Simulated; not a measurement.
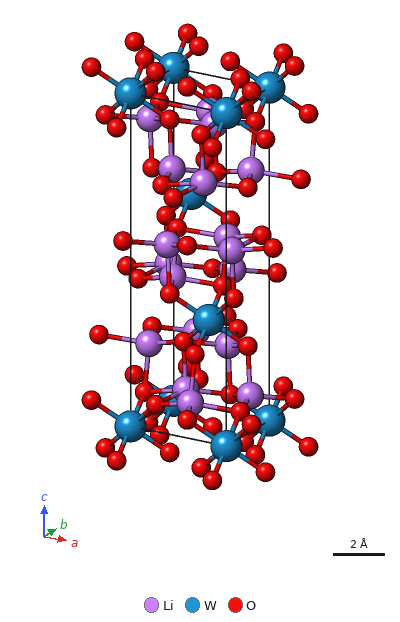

Fig. 1: The structure as given in the input (ball-and-stick view of the cell 3 times as large as that of the calculation, set on its symmetry axes, seen slightly off an axis; bonded neighbours outside the cell are drawn too).

## Li₆WO₆: field-gradient calculation (part 1 of 2)

System: Li₆WO₆ (R-3, 13 atoms in the cell).
Method: DFT, PBE, plane-wave PAW, default files, with spin-orbit coupling, frozen cores.

It belongs to a series of runs on one base structure; here: spin-orbit coupling at the relaxed positions.

## Input file
```yaml
crystal:
  lattice:
    - [2.8387384875, 1.6389464299, 4.5149881248]
    - [-2.8387384875, 1.6389464299, 4.5149881248]
    - [0.0, -3.2778928598, 4.5149881248]
  atoms:
    - { symbol: Li, position: [0.914511228, 0.2800582888, 0.4903316577] }
    - { symbol: Li, position: [0.5096683423, 0.085488772, 0.7199417112] }
    - { symbol: Li, position: [0.7199417112, 0.5096683423, 0.085488772] }
    - { symbol: Li, position: [0.2800582888, 0.4903316577, 0.914511228] }
    - { symbol: Li, position: [0.4903316577, 0.914511228, 0.2800582888] }
    - { symbol: Li, position: [0.085488772, 0.7199417112, 0.5096683423] }
    - { symbol: W, position: [0.0, 0.0, 0.0] }
    - { symbol: O, position: [0.7951842732, 0.0990873875, 0.3523144075] }
    - { symbol: O, position: [0.6476855925, 0.2048157268, 0.9009126125] }
    - { symbol: O, position: [0.9009126125, 0.6476855925, 0.2048157268] }
    - { symbol: O, position: [0.0990873875, 0.3523144075, 0.7951842732] }
    - { symbol: O, position: [0.3523144075, 0.7951842732, 0.0990873875] }
    - { symbol: O, position: [0.2048157268, 0.9009126125, 0.6476855925] }
kpoints:
  mp_grid: { grid: [5, 5, 5] }
scf:
  occupations: { method: fermi_dirac, width: 0.02 }
hamiltonian:
  xc: pbe
  pseudopotentials: { kind: paw_fr, frozen_core: stored }
output:
  forces: true
  stress: true
  populations: true
  efg: { quadrupole_moments_barn: { Li: -0.0401, O: -0.02558 } }
  write_density: true
  write_potential: true
  elf: true
  volumetric_format: npy
magnetization:
  noncollinear: true
  spin_orbit: true
```

Machine: 1 thread of Intel Xeon (Sapphire Rapids), 64 GiB of memory available, shared host.

Command:
```bash
dft run input.yaml --threads 1 --pin off --max-ram 3072MiB --backend cpu --events-out ev --progress --plain --runs-dir out
```

## What the program printed
```
Engine: dft, x86_64-unknown-linux-gnu
Pseudopotentials: kind: paw_fr
Pseudopotential: Li, paw_fr, valence charge 3, recommended cutoff 420 eV (normal), Li.paw#standard-fr
Pseudopotential: W, paw_fr, valence charge 14, recommended cutoff 420 eV (normal), W.paw#standard-fr
Pseudopotential: O, paw_fr, valence charge 6, recommended cutoff 420 eV (normal), O.paw#standard-fr
Functional definition: PBE
  parameter kappa = 0.804
  parameter beta = 0.06672455060314922
  exchange = pbe_x(kappa = kappa, mu = beta*pi^2/3)
  correlation = pbe_c(beta = beta)
non-collinear run that drives no moment, with spin-orbit: no starting moment large enough to seed its density (crystal.atoms[].spin), no starting occupations that ask for one, no magnetisation constraint and no magnetic field, so the semilocal B_xc is pinned to zero
Crystal: 13 atoms, lattice volume = 126.037 Å³
Basis set: ecut = 420 eV, 2463 PW (Γ), exchange–correlation on 80×80×80 points (8 copies of the dense FFT grid, shifted against one another)
Bands: 94, of which v1, the nominal top of the filled ones, is band 68 counted from 1 (67 counted from 0)
Symmetry: 6 space group operations + 6 with time reversal
Magnetic group: BNS 148.18 (UNI 1248), of the structure as read, at distance tolerance 5.0e-5 Å
k-points: 23 of 125
Projection manifold: j_resolved (fully-relativistic pseudo-atomic orbitals)
Non-local potential: Li, projectors of the file, l = 0: 3, l = 1: 4, l = 2: 2
Non-local potential: W, projectors of the file, l = 0: 3, l = 1: 4, l = 2: 4, l = 3: 2
Non-local potential: O, projectors of the file, l = 0: 2, l = 1: 4, l = 2: 2
PAW form: soft (Blöchl's): semilocal exchange-correlation on the pseudo side does not see the compensation charge
PAW one-centre angular grid: Li, 110 points (default); XC on 64 Gauss nodes
PAW one-centre angular grid: W, 590 points (default); XC on 64 Gauss nodes
PAW one-centre angular grid: O, 110 points (default); XC on 64 Gauss nodes
Initial density: superposition of atomic densities (chi_scale 0.1, normalization cell, long waves kept (reshape's long-wave potential 0.00 eV rms))
Initial wavefunctions: pseudopotential atomic-orbital guess
Functional: x = pbe(κ = 0.804, μ = 0.2195149727645171), c = pbe(β = 0.06672455060314922)
SCF iter   1: F=—  HF=-15057.907188 eV  |F-HF|=—  |Δ(HF+E_count)|=         —  Δρ=9.11e-2  dr2=1.49e1  dr2_m=0.00e0 (ungated)  ethr=3.10e-3  |M|=0.00e0 ∫|m|=0.00e0 μB  |m|>n=0.0e0 m-floor=0.0e0 τ_xc=0.0e0  β_m=0.30  ⟨swp⟩=6.9  Hψ=5173  notcnv=0  defer=222
preconditioner: auto → Resta (q_TF=auto, 2.462 Å⁻¹)  ε∞=3.5  [insulator: Δε(μ)=5.242 eV  Ē_g=14.605 eV  σ=0.020 eV  W_gap=1.00  n_scr=26 (ndim 8)  ℏωp=22.9 eV  f_vac=0.000  D(μ)=0.00/eV (n_scr^D=0)  ε∞_Penn≈3.5]
spin=Noncollinear: Resta preconditioning applied to the charge; magnetization (m_x, m_y, m_z) channels mix plain (no charge-response kernel on spin).
SCF iter   2: F=—  HF=-15054.982636 eV  |F-HF|=—  |Δ(HF+E_count)|=    2.92e0  Δρ=4.38e-2  dr2=2.79e0  dr2_m=0.00e0 (ungated)  ethr=3.10e-3  |M|=0.00e0 ∫|m|=0.00e0 μB  |m|>n=0.0e0 m-floor=0.0e0 τ_xc=0.0e0  β_m=0.39  ⟨swp⟩=3.1  Hψ=2133  notcnv=0  defer=454
SCF iter   3: F=—  HF=-15054.559429 eV  |F-HF|=—  |Δ(HF+E_count)|=   4.23e-1  Δρ=2.31e-2  dr2=5.49e-1  dr2_m=0.00e0 (ungated)  ethr=3.10e-3  |M|=0.00e0 ∫|m|=0.00e0 μB  |m|>n=0.0e0 m-floor=0.0e0 τ_xc=0.0e0  β_m=0.65  ⟨swp⟩=2.0  Hψ=1337  notcnv=0  defer=454
SCF iter   4: F=—  HF=-15054.551473 eV  |F-HF|=—  |Δ(HF+E_count)|=   7.96e-3  Δρ=5.78e-3  dr2=7.35e-2  dr2_m=0.00e0 (ungated)  ethr=8.08e-4  |M|=0.00e0 ∫|m|=0.00e0 μB  |m|>n=0.0e0 m-floor=0.0e0 τ_xc=0.0e0  β_m=0.65  ⟨swp⟩=3.0  Hψ=2083  notcnv=0  defer=458
SCF iter   5: F=—  HF=-15054.558632 eV  |F-HF|=—  |Δ(HF+E_count)|=   7.16e-3  Δρ=1.86e-3  dr2=4.59e-3  dr2_m=0.00e0 (ungated)  ethr=1.08e-4  |M|=0.00e0 ∫|m|=0.00e0 μB  |m|>n=0.0e0 m-floor=0.0e0 τ_xc=0.0e0  β_m=0.83  ⟨swp⟩=2.0  Hψ=1352  notcnv=0  defer=458
SCF iter   6: F=—  HF=-15054.565507 eV  |F-HF|=—  |Δ(HF+E_count)|=   6.88e-3  Δρ=4.45e-4  dr2=4.31e-4  dr2_m=0.00e0 (ungated)  ethr=6.74e-6  |M|=0.00e0 ∫|m|=0.00e0 μB  |m|>n=0.0e0 m-floor=0.0e0 τ_xc=0.0e0  β_m=0.91  ⟨swp⟩=2.0  Hψ=1451  notcnv=0  defer=458
SCF iter   7: F=—  HF=-15054.565756 eV  |F-HF|=—  |Δ(HF+E_count)|=   2.48e-4  Δρ=8.31e-5  dr2=1.28e-5  dr2_m=0.00e0 (ungated)  ethr=6.34e-7  |M|=0.00e0 ∫|m|=0.00e0 μB  |m|>n=0.0e0 m-floor=0.0e0 τ_xc=0.0e0  β_m=0.96  ⟨swp⟩=2.0  Hψ=1205  notcnv=0  defer=458
SCF iter   8: F=—  HF=-15054.565947 eV  |F-HF|=—  |Δ(HF+E_count)|=   1.92e-4  Δρ=1.34e-5  dr2=3.80e-7  dr2_m=0.00e0 (ungated)  ethr=1.89e-8  |M|=0.00e0 ∫|m|=0.00e0 μB  |m|>n=0.0e0 m-floor=0.0e0 τ_xc=0.0e0  β_m=0.98  ⟨swp⟩=2.0  Hψ=1296  notcnv=0  defer=458
SCF iter   9: F=-15054.565948 eV  HF=-15054.565948 eV  |F-HF|=2.35e-8  |Δ(HF+E_count)|=   5.21e-7  Δρ=2.58e-6  dr2=9.52e-9  dr2_m=0.00e0 (ungated)  ethr=1.47e-10  |M|=0.00e0 ∫|m|=0.00e0 μB  |m|>n=0.0e0 m-floor=0.0e0 τ_xc=0.0e0  ⟨swp⟩=20.1  Hψ=9114  notcnv=0
SCF 1 converged in 9 iterations: F = -15054.565948 eV  dr2 = 9.52e-9
  greatest PAW one-centre occupation: 1.000 electrons in one spin orbital (limit 2), on the Li atom at site 4 (counted from 0), in its partial waves of l = 0
SCF converged after 9 iterations
Magnetization: |M| = 0.0000 μB,  M = (+0.0000, +0.0000, +0.0000) μB
Absolute magnetization: 0.0000 μB (∫|m|)
  site 0: m = (+0.0000, +0.0000, +0.0000) μB, |m| = 0.0000 μB  (R = 0.78 Å)
  site 1: m = (+0.0000, +0.0000, +0.0000) μB, |m| = 0.0000 μB  (R = 0.78 Å)
  site 2: m = (+0.0000, +0.0000, +0.0000) μB, |m| = 0.0000 μB  (R = 0.78 Å)
  site 3: m = (+0.0000, +0.0000, +0.0000) μB, |m| = 0.0000 μB  (R = 0.78 Å)
  site 4: m = (+0.0000, +0.0000, +0.0000) μB, |m| = 0.0000 μB  (R = 0.78 Å)
  site 5: m = (+0.0000, +0.0000, +0.0000) μB, |m| = 0.0000 μB  (R = 0.78 Å)
  site 6: m = (+0.0000, +0.0000, +0.0000) μB, |m| = 0.0000 μB  (R = 0.80 Å)
  site 7: m = (+0.0000, +0.0000, +0.0000) μB, |m| = 0.0000 μB  (R = 0.78 Å)
  site 8: m = (+0.0000, +0.0000, +0.0000) μB, |m| = 0.0000 μB  (R = 0.78 Å)
  site 9: m = (+0.0000, +0.0000, +0.0000) μB, |m| = 0.0000 μB  (R = 0.78 Å)
  site 10: m = (+0.0000, +0.0000, +0.0000) μB, |m| = 0.0000 μB  (R = 0.78 Å)
  site 11: m = (+0.0000, +0.0000, +0.0000) μB, |m| = 0.0000 μB  (R = 0.78 Å)
  site 12: m = (+0.0000, +0.0000, +0.0000) μB, |m| = 0.0000 μB  (R = 0.78 Å)
Free energy (F): -15054.565948 eV
Harris-Foulkes:  -15054.565948 eV  (|F-HF|=2.35e-8)
Internal energy: -15054.565948 eV  (E = F + TS)
E sigma→0 (E₀):  -15054.565948 eV
Fermi energy:    6.280504 eV
--- Per-component energies (eV) ---
  E_band       = -846.780537
  E_kinetic    = 1642.514401
  E_local      = -4564.422300  (includes V_loc(G=0)·N_el)
  E_nonlocal   = 81.479573
  E_hartree    = 1650.319616
  E_xc         = -779.852843
  E_vxc        = -894.304195  (∫ρ·V_xc dr)
  E_paw        = -9656.989062  (= ΣΔE_a)
  E_vpaw       = -412.700983  (= ΣTr[D̂ρ^β])
  E_aug_tail   = 0.014770  (compensation charges beyond the density's cutoff)
  E_ewald      = -3427.630103
  E_smearing   = -0.000000  (= −TS)
  E_closure    = 0.000000  (closes the sum)
  Σ components = -15054.565948   (vs F -15054.565948, Δ=0.00e0)
--- Forces (eV/Å), atoms counted from 1 ---
  atom   1  Li    -0.00725559     0.00613082     0.01883332
  atom   2  Li     0.00168165     0.00934893    -0.01883332
  atom   3  Li    -0.00893724    -0.00321811    -0.01883332
  atom   4  Li     0.00893724     0.00321811     0.01883332
  atom   5  Li    -0.00168165    -0.00934893     0.01883332
  atom   6  Li     0.00725559    -0.00613082    -0.01883332
  atom   7  W      0.00000000    -0.00000000     0.00000000
  atom   8  O      0.01090531     0.01950304    -0.02034366
  atom   9  O      0.02234278     0.00030724     0.02034366
  atom  10  O     -0.01143747     0.01919580     0.02034366
  atom  11  O      0.01143747    -0.01919580    -0.02034366
  atom  12  O     -0.02234278    -0.00030724    -0.02034366
  atom  13  O     -0.01090531    -0.01950304     0.02034366
  max |Σ_I F_I| component: 1.39e-17 eV/Å
--- Stress (GPa, compression-positive) ---
        2.857997      -0.000008       0.000000
        0.000008       2.857997       0.000000
        0.000000       0.000000       3.166272
  P = ⅓ Tr σ = 2.9608 GPa (29.608 kbar)
--- PAW observables at the nuclei: V_zz in 10²¹ V/m², potentials from the cell's mean, atoms counted from 1 ---
  atom   1  Li V_zz =    -0.191939   η = 0.5192   by run symmetry: allowed   C_q = +0.1861 MHz
            electrostatic potential = -169.637293 V   contact ρ = none
  atom   2  Li V_zz =    -0.191939   η = 0.5192   by run symmetry: allowed   C_q = +0.1861 MHz
            electrostatic potential = -169.637293 V   contact ρ = none
  atom   3  Li V_zz =    -0.191939   η = 0.5192   by run symmetry: allowed   C_q = +0.1861 MHz
            electrostatic potential = -169.637293 V   contact ρ = none
  atom   4  Li V_zz =    -0.191939   η = 0.5192   by run symmetry: allowed   C_q = +0.1861 MHz
            electrostatic potential = -169.637293 V   contact ρ = none
  atom   5  Li V_zz =    -0.191939   η = 0.5192   by run symmetry: allowed   C_q = +0.1861 MHz
            electrostatic potential = -169.637293 V   contact ρ = none
  atom   6  Li V_zz =    -0.191939   η = 0.5192   by run symmetry: allowed   C_q = +0.1861 MHz
            electrostatic potential = -169.637293 V   contact ρ = none
  atom   7  W  V_zz =    +1.601827   η = 0.0000   by run symmetry: allowed
            electrostatic potential = -14855.159899 V   contact ρ = none
  atom   8  O  V_zz =    -1.195805   η = 0.7031   by run symmetry: allowed   C_q = +0.7396 MHz
            electrostatic potential = -621.571159 V   contact ρ = none
  atom   9  O  V_zz =    -1.195805   η = 0.7031   by run symmetry: allowed   C_q = +0.7396 MHz
            electrostatic potential = -621.571159 V   contact ρ = none
  atom  10  O  V_zz =    -1.195805   η = 0.7031   by run symmetry: allowed   C_q = +0.7396 MHz
            electrostatic potential = -621.571159 V   contact ρ = none
  atom  11  O  V_zz =    -1.195805   η = 0.7031   by run symmetry: allowed   C_q = +0.7396 MHz
            electrostatic potential = -621.571159 V   contact ρ = none
  atom  12  O  V_zz =    -1.195805   η = 0.7031   by run symmetry: allowed   C_q = +0.7396 MHz
            electrostatic potential = -621.571159 V   contact ρ = none
  atom  13  O  V_zz =    -1.195805   η = 0.7031   by run symmetry: allowed   C_q = +0.7396 MHz
            electrostatic potential = -621.571159 V   contact ρ = none
--- Band table (eV; the first three rows and the last of 23) ---
  k-point 0: bands = ["-69.2728", "-69.2728", "-40.7075", "-40.7075", "-38.1675", "-38.1675", "-38.1194", "-38.1194", "-38.1182", "-38.1182", "-38.1030", "-38.1030", "-38.1030", "-38.1030", "-38.0891", "-38.0891", "-30.9922", "-30.9922", "-30.9921", "-30.9921", "-12.3544", "-12.3544", "-11.7436", "-11.7436", "-11.7434", "-11.7434", "-11.1852", "-11.1852", "-10.9434", "-10.9434", "-10.8121", "-10.8121", "0.1220", "0.1220", "0.4019", "0.4019", "0.4969", "0.4969", "0.7628", "0.7628", "0.9587", "0.9587", "0.9749", "0.9749", "1.9645", "1.9645", "2.3668", "2.3668", "2.5532", "2.5532", "3.0414", "3.0414", "3.4046", "3.4046", "3.9880", "3.9880", "4.0488", "4.0488", "4.1821", "4.1821", "4.1961", "4.1961", "4.2603", "4.2603", "4.2712", "4.2712", "4.6207", "4.6207", "7.9891", "7.9891", "8.2541", "8.2541", "8.6509", "8.6509", "10.5491", "10.5491", "12.9492", "12.9492", "13.0795", "13.0795", "13.5619", "13.5619", "13.5796", "13.5796", "15.9196", "15.9196", "15.9618", "15.9618", "16.0862", "16.0862", "16.1563", "16.1563", "16.1642", "16.1642"]
  k-point 1: bands = ["-69.2728", "-69.2728", "-40.7076", "-40.7076", "-38.1635", "-38.1635", "-38.1249", "-38.1249", "-38.1213", "-38.1213", "-38.1023", "-38.1023", "-38.0999", "-38.0999", "-38.0882", "-38.0882", "-30.9922", "-30.9922", "-30.9920", "-30.9920", "-12.3267", "-12.3267", "-11.7471", "-11.7471", "-11.7088", "-11.7088", "-11.2069", "-11.2069", "-10.9615", "-10.9615", "-10.8498", "-10.8498", "0.2393", "0.2393", "0.4136", "0.4136", "0.5673", "0.5673", "0.7928", "0.7928", "0.8962", "0.8962", "0.9467", "0.9467", "2.0025", "2.0025", "2.3275", "2.3275", "2.6235", "2.6235", "3.1550", "3.1550", "3.5569", "3.5569", "3.7385", "3.7385", "3.8019", "3.8019", "3.9961", "3.9961", "4.1163", "4.1163", "4.3335", "4.3335", "4.4273", "4.4273", "4.5293", "4.5293", "8.1077", "8.1077", "8.2264", "8.2264", "8.6587", "8.6587", "10.8852", "10.8852", "12.5566", "12.5566", "12.8319", "12.8319", "13.5207", "13.5207", "13.7378", "13.7378", "15.2311", "15.2311", "15.5185", "15.5185", "15.8700", "15.8700", "16.1754", "16.1754", "16.6838", "16.6838"]
```

The run behind this (13 atoms in its input) needed 58 s of wall time on one thread of Intel Xeon Platinum 8488C (Sapphire Rapids). The machine was shared with other jobs. The program was a development build.
